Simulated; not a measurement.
# How the lattice of SiC takes up heat

Moissanite 3C (SiC) in the cubic space group F4̄3m, a = 4.329 Å. The phonons behind the curve were computed with LDA from displaced atoms in supercells that cover a 6 × 6 × 6 mesh of wavevectors (a plane-wave cutoff of 420 eV and 12 × 12 × 12 k-points for the unit cell), at the computed lattice constants.

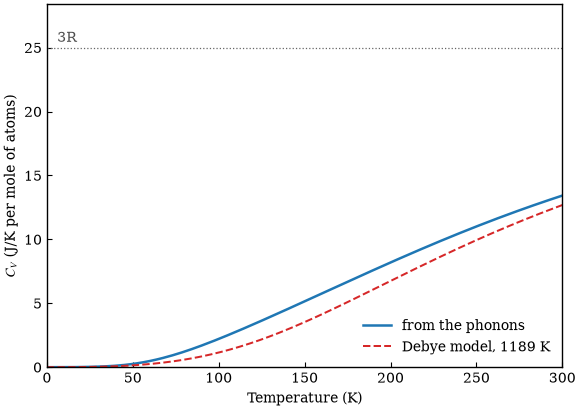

At 300 K the heat capacity is 13.4 J/K per mole of atoms, 54 % of the classical 3R = 24.9. It passes half of the classical value at 279 K. The highest phonon frequency is 973 cm⁻¹, which corresponds to 1400 K: far below that temperature the stiffest modes are hardly excited. The dashed line is a Debye model with 1189 K, taken from the second moment of the spectrum. It departs most near 158 K, where it is 1.6 J/K lower than the sum over the computed modes. The calculation is harmonic and at constant volume, so a measured heat capacity at constant pressure lies somewhat higher at high temperature.

The run (finite-displacement phonons and thermal conductivity, LDA, SiC, 2 atoms in the unit cell, k-mesh 12×12×12, cutoff 420 eV, q-mesh 6×6×6, third-order supercell 3×3×3, dense mesh 25×25×25) took 27 min on 16 threads of Arm Neoverse V2, shared host.
